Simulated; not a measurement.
Run report: Si, geometry relaxation (part 1 of 3)

Si (slab, 9 atoms in the cell), computed with DFT PBE, scalar-relativistic, plane waves, PAW, PAW set soft_1, spin-polarised.

The structure derives from a Materials Project entry. The input holds or restrains some coordinates. Forces given for the steps count only the free coordinates. Figures and captions count atoms from 1; the log counts them from 0 in places.

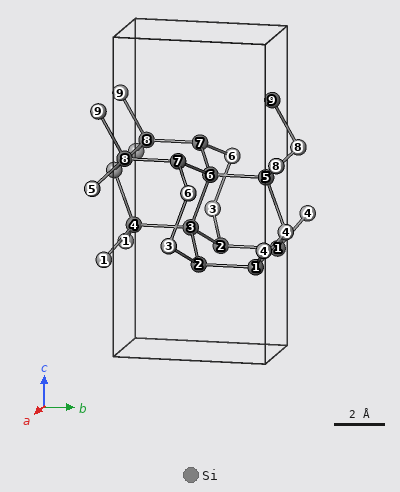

The input geometry (ball-and-stick view of the cell of the calculation, with the vacuum cut short, seen slightly off an axis; neighbours outside the cell are drawn fainter; atoms are numbered from 1 in the order of the input). An atom can appear more than once, as a periodic image.

### Input
```yaml
crystal:
  lattice:
    - [3.8510822285, 0.0, 0.0]
    - [0.0, 6.3646810443, 0.0]
    - [0.0, 0.0, 19.7525435318]
  atoms:
    - { symbol: Si, position: [0.0, 0.9370679282, 0.2025055656] }
    - { symbol: Si, position: [0.0, 0.5629320718, 0.2025055656] }
    - { symbol: Si, position: [0.5, 0.4370679282, 0.2587875163] }
    - { symbol: Si, position: [0.5, 0.0629320718, 0.2587875163] }
    - { symbol: Si, position: [0.5, 0.9333044702, 0.3720589482] }
    - { symbol: Si, position: [0.5, 0.5666955298, 0.3720589482] }
    - { symbol: Si, position: [0.0, 0.4259907587, 0.4177964989] }
    - { symbol: Si, position: [0.0, 0.0740092413, 0.4177964989] }
    - { symbol: Si, position: [0.1666666667, 0.9259907587, 0.5216304494], spin: 2.0 }
basis:
  ecutwfc: 420
kpoints:
  mp_grid: { grid: [7, 4, 1] }
hamiltonian:
  xc: pbe
  pseudopotentials: { kind: paw, paw: { folder: soft_1 } }
scf:
  occupations: { method: gaussian, width: 0.05 }
output:
  forces: true
  eigenvalues: true
  populations: true
magnetization:
  spin_polarized: true
relax:
  adjacent_minimum: "off"
  f_tol: 0.025
  max_steps: 16
  constraints: [{ sites: [0, 1, 2, 3, 4, 5, 6, 7] }, { sites: [8], fix: xy }]
efield:
  axis: 3
  dipole_correction: true
  ramp_width: 0.04
```

Machine: 2 threads of Intel Xeon (Sapphire Rapids), 32 GiB of memory available, shared host.

Launch command:
```bash
dft run input.yaml --threads 2 --pin off --max-ram 6144MiB --backend cpu --events-out ev --progress --plain --runs-dir out
```

### Output
```
Engine: dft, x86_64-unknown-linux-gnu
Pseudopotentials: kind: paw
Pseudopotential: Si, paw, valence charge 4, recommended cutoff 420 eV (normal), [file]
Functional definition: PBE
  parameter kappa = 0.804
  parameter beta = 0.06672455060314922
  exchange = pbe_x(kappa = kappa, mu = beta*pi^2/3)
  correlation = pbe_c(beta = beta)
Crystal: 9 atoms, lattice volume = 484.153 Å³
Basis set: ecut = 420 eV, 9523 PW (Γ), exchange–correlation on 54×90×270 points (8 copies of the dense FFT grid, shifted against one another)
Bands: 28, of which v1, the nominal top of the filled ones, is band 18 counted from 1 (17 counted from 0)
Symmetry: 1 space group operations
k-points: 15 of 28 (time reversal used)
Non-local potential: Si, projectors of the file, l = 0: 2, l = 1: 2, l = 2: 1
PAW form: soft (Blöchl's): semilocal exchange-correlation on the pseudo side does not see the compensation charge
PAW one-centre angular grid: Si, 110 points (default); XC on 64 Gauss nodes
Initial density: superposition of atomic densities (neutral atoms: chi_scale 0, normalization atom)
Starting moments: Σ|m| = 2 μB on 1 of 9 sites
Initial wavefunctions: pseudopotential atomic-orbital guess
Functional: x = pbe(κ = 0.804, μ = 0.2195149727645171), c = pbe(β = 0.06672455060314922)
SCF iter   1: F=—  HF=-5717.480516 eV  |F-HF|=—  |Δ(HF+E_count)|=         —  Δρ=1.63e-2 (↑1.63e-2 ↓1.38e-2)  dr2=8.43e0  dr2_m=2.12e-1  M=0.675 μB ∫|m|=0.754 μB  β_m=0.30  ethr=3.10e-3  p=-0.000 e·Å  D=-1.52e-8 V/Å  ΔV_dip=0.00 eV  dr2_dipole=1.02e0  V_vac-E_F(+/−)=5.99/5.99 eV  ⟨swp⟩=12.3  Hψ=6738  notcnv=0  defer=4
efield: sawtooth ramp at fractional position 0.8421 (placed from the atoms, in the widest stretch of the axis that holds none; the zero of the levels goes with the place), width 0.0400; the density the first Hamiltonian is built on has a dipole p = -0.000 e·Å; the dipole correction subtracts the counter field D = -1.52e-8 V/Å, which shifts the + side's vacuum level by +0.00 eV against the − side's; the planar-averaged density in the ramp window peaks in size at 4.2e-8 e/Å³
preconditioner: auto → LDOS  [metal: Δε(μ)=0.026 eV  Ē_g=7.423 eV  σ=0.050 eV  W_gap=0.27  n_scr=38 (ndim 8)  ℏωp=10.1 eV  f_vac=0.485  D(μ)=4.70/eV (n_scr^D=18)]
spin=Collinear: LDOS preconditioning applied to the charge; magnetization (m = ρ↑ − ρ↓) channel mixes plain (no charge-response kernel on spin).
SCF iter   2: F=—  HF=-5716.909103 eV  |F-HF|=—  |Δ(HF+E_count)|=   5.71e-1  Δρ=1.14e-2 (↑1.14e-2 ↓9.67e-3)  dr2=4.47e0  dr2_m=1.08e-1  M=0.655 μB ∫|m|=0.728 μB  β_m=0.30  ethr=3.10e-3  p=0.004 e·Å  D=1.38e-3 V/Å  ΔV_dip=-0.03 eV  dr2_dipole=5.24e-1  V_vac-E_F(+/−)=5.66/5.68 eV  ⟨swp⟩=2.0  Hψ=1185  notcnv=0  defer=53  κ⁻¹=1.0e0(r=1)
SCF iter   3: F=—  HF=-5716.337918 eV  |F-HF|=—  |Δ(HF+E_count)|=   5.71e-1  Δρ=4.05e-3 (↑4.05e-3 ↓3.72e-3)  dr2=2.82e-1  dr2_m=3.51e-2  M=0.911 μB ∫|m|=0.987 μB  β_m=0.30  ethr=3.10e-3  p=0.016 e·Å  D=6.10e-3 V/Å  ΔV_dip=-0.12 eV  dr2_dipole=8.42e-3  V_vac-E_F(+/−)=4.81/4.93 eV  ⟨swp⟩=3.7  Hψ=1838  notcnv=0  defer=53  κ⁻¹=3.9e-3(r=2)
SCF iter   4: F=—  HF=-5716.362206 eV  |F-HF|=—  |Δ(HF+E_count)|=   2.43e-2  Δρ=3.31e-3 (↑3.31e-3 ↓2.47e-3)  dr2=2.40e-1  dr2_m=2.60e-2  M=0.787 μB ∫|m|=0.843 μB  β_m=0.30  ethr=7.83e-4  p=0.015 e·Å  D=5.62e-3 V/Å  ΔV_dip=-0.11 eV  dr2_dipole=4.44e-2  V_vac-E_F(+/−)=4.90/5.01 eV  ⟨swp⟩=4.1  Hψ=1925  notcnv=0  defer=101  κ⁻¹=1.9e-3(r=3)
SCF iter   5: F=—  HF=-5716.361569 eV  |F-HF|=—  |Δ(HF+E_count)|=   6.37e-4  Δρ=2.10e-3 (↑2.10e-3 ↓1.70e-3)  dr2=3.46e-2  dr2_m=1.42e-2  M=0.785 μB ∫|m|=0.843 μB  β_m=0.30  ethr=6.68e-4  p=0.016 e·Å  D=6.15e-3 V/Å  ΔV_dip=-0.12 eV  dr2_dipole=7.77e-3  V_vac-E_F(+/−)=4.74/4.86 eV  ⟨swp⟩=1.6  Hψ=797  notcnv=0  defer=101  κ⁻¹=2.6e-4(r=4)
SCF iter   6: F=—  HF=-5716.376332 eV  |F-HF|=—  |Δ(HF+E_count)|=   1.48e-2  Δρ=1.48e-3 (↑1.48e-3 ↓1.39e-3)  dr2=4.66e-3  dr2_m=8.67e-3  M=0.763 μB ∫|m|=0.820 μB  β_m=0.30  ethr=9.61e-5  p=0.013 e·Å  D=4.93e-3 V/Å  ΔV_dip=-0.10 eV  dr2_dipole=5.35e-4  V_vac-E_F(+/−)=4.68/4.78 eV  ⟨swp⟩=3.1  Hψ=1328  notcnv=0  defer=101  κ⁻¹=4.2e-5(r=5)
SCF iter   7: F=—  HF=-5716.385370 eV  |F-HF|=—  |Δ(HF+E_count)|=   9.04e-3  Δρ=1.23e-3 (↑1.23e-3 ↓1.09e-3)  dr2=4.13e-3  dr2_m=5.79e-3  M=0.727 μB ∫|m|=0.784 μB  β_m=1.20  ethr=1.29e-5  p=0.012 e·Å  D=4.42e-3 V/Å  ΔV_dip=-0.09 eV  dr2_dipole=1.46e-3  V_vac-E_F(+/−)=4.68/4.77 eV  ⟨swp⟩=2.7  Hψ=1349  notcnv=0  defer=101
Mixer restart at iter 7: flushing history
spin-set hold released at iteration 7 (site moments contracting): the magnetisation degrees of freedom join the quasi-Newton model from the next iteration; the mixer history was flushed
SCF iter   8: F=—  HF=-5716.403994 eV  |F-HF|=—  |Δ(HF+E_count)|=   1.86e-2  Δρ=5.70e-4 (↑5.70e-4 ↓3.57e-4)  dr2=3.66e-3  dr2_m=8.04e-4  M=0.590 μB ∫|m|=0.657 μB  β_m=0.39  ethr=1.15e-5  p=0.011 e·Å  D=4.25e-3 V/Å  ΔV_dip=-0.08 eV  dr2_dipole=8.31e-4  V_vac-E_F(+/−)=4.68/4.76 eV  ⟨swp⟩=2.1  Hψ=1350  notcnv=0  defer=101
density mixer auto → msr1: a metal under ldos (density of states about μ 0.83 of a free-electron gas's, 38 screened modes)
SCF iter   9: F=—  HF=-5716.406079 eV  |F-HF|=—  |Δ(HF+E_count)|=   2.08e-3  Δρ=4.05e-4 (↑4.05e-4 ↓2.93e-4)  dr2=1.36e-3  dr2_m=4.51e-4  M=0.529 μB ∫|m|=0.600 μB  β_m=0.69  ethr=1.02e-5  p=0.011 e·Å  D=3.98e-3 V/Å  ΔV_dip=-0.08 eV  dr2_dipole=5.55e-5  V_vac-E_F(+/−)=4.68/4.76 eV  ⟨swp⟩=1.8  Hψ=957  notcnv=0  defer=100
SCF iter  10: F=—  HF=-5716.408926 eV  |F-HF|=—  |Δ(HF+E_count)|=   2.85e-3  Δρ=2.99e-4 (↑2.84e-4 ↓2.99e-4)  dr2=7.72e-4  dr2_m=3.45e-4  M=0.439 μB ∫|m|=0.508 μB  β_m=0.85  ethr=3.79e-6  p=0.009 e·Å  D=3.24e-3 V/Å  ΔV_dip=-0.06 eV  dr2_dipole=3.21e-4  V_vac-E_F(+/−)=4.68/4.75 eV  ⟨swp⟩=2.2  Hψ=1242  notcnv=0  defer=100
SCF iter  11: F=—  HF=-5716.411656 eV  |F-HF|=—  |Δ(HF+E_count)|=   2.73e-3  Δρ=2.89e-4 (↑2.28e-4 ↓2.89e-4)  dr2=1.17e-3  dr2_m=2.55e-4  M=0.363 μB ∫|m|=0.422 μB  β_m=0.28  ethr=2.14e-6  p=0.007 e·Å  D=2.57e-3 V/Å  ΔV_dip=-0.05 eV  dr2_dipole=4.83e-4  V_vac-E_F(+/−)=4.69/4.74 eV  ⟨swp⟩=2.2  Hψ=1337  notcnv=0  defer=100
SCF iter  12: F=—  HF=-5716.413675 eV  |F-HF|=—  |Δ(HF+E_count)|=   2.02e-3  Δρ=2.08e-4 (↑2.08e-4 ↓1.86e-4)  dr2=7.74e-5  dr2_m=1.67e-4  M=0.293 μB ∫|m|=0.342 μB  β_m=0.65  ethr=2.14e-6  p=0.005 e·Å  D=1.88e-3 V/Å  ΔV_dip=-0.04 eV  dr2_dipole=1.01e-6  V_vac-E_F(+/−)=4.70/4.73 eV  ⟨swp⟩=2.5  Hψ=1378  notcnv=0  defer=100
SCF iter  13: F=—  HF=-5716.415176 eV  |F-HF|=—  |Δ(HF+E_count)|=   1.50e-3  Δρ=2.22e-4 (↑1.22e-4 ↓2.22e-4)  dr2=2.55e-3  dr2_m=6.01e-5  M=0.167 μB ∫|m|=0.215 μB  β_m=0.83  ethr=2.15e-7  p=0.003 e·Å  D=9.77e-4 V/Å  ΔV_dip=-0.02 eV  dr2_dipole=1.16e-3  V_vac-E_F(+/−)=4.69/4.71 eV  ⟨swp⟩=4.3  Hψ=2359  notcnv=0  defer=99  recentre
SCF iter  14: F=—  HF=-5716.415068 eV  |F-HF|=—  |Δ(HF+E_count)|=   1.08e-4  Δρ=1.28e-4 (↑1.28e-4 ↓1.00e-4)  dr2=7.68e-4  dr2_m=3.82e-5  M=0.214 μB ∫|m|=0.253 μB  β_m=0.91  ethr=2.15e-7  p=0.004 e·Å  D=1.53e-3 V/Å  ΔV_dip=-0.03 eV  dr2_dipole=3.09e-4  V_vac-E_F(+/−)=4.69/4.72 eV  ⟨swp⟩=3.1  Hψ=1780  notcnv=0  defer=99
SCF iter  15: F=—  HF=-5716.415104 eV  |F-HF|=—  |Δ(HF+E_count)|=   3.60e-5  Δρ=3.30e-4 (↑1.25e-4 ↓3.30e-4)  dr2=4.89e-3  dr2_m=1.07e-4  M=0.134 μB ∫|m|=0.186 μB  β_m=0.54  ethr=2.15e-7  p=0.003 e·Å  D=1.08e-3 V/Å  ΔV_dip=-0.02 eV  dr2_dipole=2.18e-3  V_vac-E_F(+/−)=4.69/4.71 eV  ⟨swp⟩=3.5  Hψ=1909  notcnv=0  defer=99  recentre
SCF iter  16: F=—  HF=-5716.415095 eV  |F-HF|=—  |Δ(HF+E_count)|=   9.00e-6  Δρ=2.79e-4 (↑1.02e-4 ↓2.79e-4)  dr2=3.45e-3  dr2_m=8.79e-5  M=0.138 μB ∫|m|=0.184 μB  β_m=0.77  ethr=2.15e-7  p=0.003 e·Å  D=1.22e-3 V/Å  ΔV_dip=-0.02 eV  dr2_dipole=1.55e-3  V_vac-E_F(+/−)=4.69/4.71 eV  ⟨swp⟩=2.2  Hψ=1187  notcnv=0  defer=99
SCF iter  17: F=—  HF=-5716.415315 eV  |F-HF|=—  |Δ(HF+E_count)|=   2.20e-4  Δρ=1.03e-4 (↑6.74e-5 ↓1.03e-4)  dr2=4.20e-4  dr2_m=1.98e-5  M=0.172 μB ∫|m|=0.198 μB  β_m=0.88  ethr=2.15e-7  p=0.005 e·Å  D=1.73e-3 V/Å  ΔV_dip=-0.03 eV  dr2_dipole=1.60e-4  V_vac-E_F(+/−)=4.69/4.72 eV  ⟨swp⟩=3.1  Hψ=1674  notcnv=0  defer=99
SCF iter  18: F=—  HF=-5716.415448 eV  |F-HF|=—  |Δ(HF+E_count)|=   1.33e-4  Δρ=4.56e-5 (↑4.56e-5 ↓3.39e-5)  dr2=5.19e-5  dr2_m=4.74e-6  M=0.160 μB ∫|m|=0.178 μB  β_m=0.90  ethr=2.15e-7  p=0.006 e·Å  D=2.22e-3 V/Å  ΔV_dip=-0.04 eV  dr2_dipole=1.93e-5  V_vac-E_F(+/−)=4.68/4.72 eV  ⟨swp⟩=2.8  Hψ=1567  notcnv=0  defer=99
SCF iter  19: F=—  HF=-5716.415503 eV  |F-HF|=—  |Δ(HF+E_count)|=   5.53e-5  Δρ=2.68e-5 (↑2.68e-5 ↓2.54e-5)  dr2=1.42e-5  dr2_m=2.51e-6  M=0.140 μB ∫|m|=0.156 μB  β_m=0.87  ethr=4.34e-8  p=0.006 e·Å  D=2.18e-3 V/Å  ΔV_dip=-0.04 eV  dr2_dipole=4.17e-6  V_vac-E_F(+/−)=4.68/4.72 eV  ⟨swp⟩=16.5  Hψ=6567  notcnv=0
SCF iter  20: F=—  HF=-5716.415537 eV  |F-HF|=—  |Δ(HF+E_count)|=   3.40e-5  Δρ=1.87e-5 (↑1.87e-5 ↓1.56e-5)  dr2=5.06e-6  dr2_m=1.02e-6  M=0.126 μB ∫|m|=0.140 μB  β_m=0.78  ethr=3.94e-8  p=0.006 e·Å  D=2.20e-3 V/Å  ΔV_dip=-0.04 eV  dr2_dipole=4.23e-7  V_vac-E_F(+/−)=4.68/4.72 eV  ⟨swp⟩=8.7  Hψ=4463  notcnv=0
SCF iter  21: F=—  HF=-5716.415553 eV  |F-HF|=—  |Δ(HF+E_count)|=   1.57e-5  Δρ=1.36e-5 (↑1.16e-5 ↓1.36e-5)  dr2=1.35e-6  dr2_m=6.41e-7  M=0.113 μB ∫|m|=0.127 μB  β_m=0.83  ethr=1.41e-8  p=0.006 e·Å  D=2.22e-3 V/Å  ΔV_dip=-0.04 eV  dr2_dipole=1.06e-10  V_vac-E_F(+/−)=4.68/4.72 eV  ⟨swp⟩=8.4  Hψ=4344  notcnv=0
SCF iter  22: F=—  HF=-5716.415557 eV  |F-HF|=—  |Δ(HF+E_count)|=   4.62e-6  Δρ=1.13e-5 (↑1.03e-5 ↓1.13e-5)  dr2=2.67e-7  dr2_m=5.03e-7  M=0.109 μB ∫|m|=0.123 μB  β_m=0.92  ethr=3.76e-9  p=0.006 e·Å  D=2.22e-3 V/Å  ΔV_dip=-0.04 eV  dr2_dipole=2.04e-8  V_vac-E_F(+/−)=4.68/4.72 eV  ⟨swp⟩=6.3  Hψ=3567  notcnv=0
SCF iter  23: F=—  HF=-5716.415565 eV  |F-HF|=—  |Δ(HF+E_count)|=   7.82e-6  Δρ=9.09e-6 (↑8.69e-6 ↓9.09e-6)  dr2=1.02e-7  dr2_m=3.43e-7  M=0.101 μB ∫|m|=0.114 μB  β_m=0.77  ethr=7.42e-10  p=0.006 e·Å  D=2.23e-3 V/Å  ΔV_dip=-0.04 eV  dr2_dipole=9.25e-9  V_vac-E_F(+/−)=4.68/4.72 eV  ⟨swp⟩=6.9  Hψ=3759  notcnv=0
SCF iter  24: F=—  HF=-5716.415574 eV  |F-HF|=—  |Δ(HF+E_count)|=   8.68e-6  Δρ=7.54e-6 (↑6.96e-6 ↓7.54e-6)  dr2=1.39e-7  dr2_m=2.26e-7  M=0.087 μB ∫|m|=0.099 μB  β_m=0.98  ethr=2.83e-10  p=0.006 e·Å  D=2.25e-3 V/Å  ΔV_dip=-0.04 eV  dr2_dipole=5.21e-9  V_vac-E_F(+/−)=4.67/4.72 eV  ⟨swp⟩=8.1  Hψ=4152  notcnv=0
SCF iter  25: F=—  HF=-5716.415581 eV  |F-HF|=—  |Δ(HF+E_count)|=   7.07e-6  Δρ=6.04e-6 (↑6.04e-6 ↓6.03e-6)  dr2=1.11e-7  dr2_m=1.53e-7  M=0.071 μB ∫|m|=0.081 μB  β_m=0.99  ethr=2.83e-10  p=0.006 e·Å  D=2.27e-3 V/Å  ΔV_dip=-0.04 eV  dr2_dipole=1.34e-8  V_vac-E_F(+/−)=4.67/4.72 eV  ⟨swp⟩=8.3  Hψ=4257  notcnv=0
SCF iter  26: F=—  HF=-5716.415583 eV  |F-HF|=—  |Δ(HF+E_count)|=   2.21e-6  Δρ=5.61e-6 (↑5.61e-6 ↓5.44e-6)  dr2=1.16e-7  dr2_m=1.28e-7  M=0.064 μB ∫|m|=0.073 μB  β_m=0.39  ethr=2.83e-10  p=0.006 e·Å  D=2.28e-3 V/Å  ΔV_dip=-0.05 eV  dr2_dipole=1.45e-9  V_vac-E_F(+/−)=4.67/4.72 eV  ⟨swp⟩=6.7  Hψ=3685  notcnv=0
SCF iter  27: F=—  HF=-5716.415586 eV  |F-HF|=—  |Δ(HF+E_count)|=   3.53e-6  Δρ=3.68e-6 (↑3.68e-6 ↓3.49e-6)  dr2=8.24e-8  dr2_m=5.14e-8  M=0.053 μB ∫|m|=0.061 μB  β_m=0.98  ethr=2.83e-10  p=0.006 e·Å  D=2.29e-3 V/Å  ΔV_dip=-0.05 eV  dr2_dipole=1.11e-8  V_vac-E_F(+/−)=4.67/4.72 eV  ⟨swp⟩=7.9  Hψ=3974  notcnv=0
SCF iter  28: F=—  HF=-5716.415588 eV  |F-HF|=—  |Δ(HF+E_count)|=   2.00e-6  Δρ=2.90e-6 (↑2.86e-6 ↓2.90e-6)  dr2=6.54e-8  dr2_m=3.29e-8  M=0.041 μB ∫|m|=0.047 μB  β_m=0.99  ethr=2.29e-10  p=0.006 e·Å  D=2.31e-3 V/Å  ΔV_dip=-0.05 eV  dr2_dipole=2.11e-8  V_vac-E_F(+/−)=4.67/4.72 eV  ⟨swp⟩=7.9  Hψ=4009  notcnv=0
SCF iter  29: F=—  HF=-5716.415589 eV  |F-HF|=—  |Δ(HF+E_count)|=   9.38e-7  Δρ=2.06e-6 (↑2.06e-6 ↓1.92e-6)  dr2=9.37e-8  dr2_m=1.44e-8  M=0.035 μB ∫|m|=0.039 μB  β_m=0.99  ethr=1.82e-10  p=0.006 e·Å  D=2.32e-3 V/Å  ΔV_dip=-0.05 eV  dr2_dipole=3.42e-8  V_vac-E_F(+/−)=4.67/4.72 eV  ⟨swp⟩=6.6  Hψ=3674  notcnv=0
SCF iter  30: F=-5716.415590 eV  HF=-5716.415590 eV  |F-HF|=6.25e-8  |Δ(HF+E_count)|=   6.01e-7  Δρ=1.51e-6 (↑1.20e-6 ↓1.51e-6)  dr2=7.00e-8  dr2_m=4.93e-9  M=0.029 μB ∫|m|=0.032 μB  ethr=1.82e-10  p=0.006 e·Å  D=2.32e-3 V/Å  ΔV_dip=-0.05 eV  dr2_dipole=2.13e-8  V_vac-E_F(+/−)=4.67/4.72 eV  ⟨swp⟩=6.5  Hψ=3646  notcnv=0
SCF 1 converged in 30 iterations: F = -5716.415590 eV  dr2 = 7.00e-8
  greatest PAW one-centre occupation: 0.735 electrons in one spin orbital (limit 2), on the Si atom at site 8 (counted from 0), in its partial waves of l = 0
relax step   1: F+E_penalty+E_count = -5716.41558996 eV  Δ(F+E_penalty+E_count) = +0.000e0 eV  max|allowed force component| = 6.946e-2 eV/Å  Δτ_max = 0.0000 Å  (30 SCF iters, dr2 threshold 1.56e-5 eV, accepted)
Initial density: handed on by an earlier stage of this run
Starting moments: Σ|m| = 2 μB on 1 of 9 sites; this step starts from the density that it was given
Initial wavefunctions: those handed on with the density
iter 1 solved again at ethr=1.04e-6 eV; its pass at ethr=3.10e-3 eV (dr2=3.75e-4 eV) is discarded
```

The PBE relaxation behind this (9 atoms in its input) needed 94 s of wall time on 2 threads of Intel Xeon Platinum 8488C (Sapphire Rapids). The machine was shared, and the program was a development build.
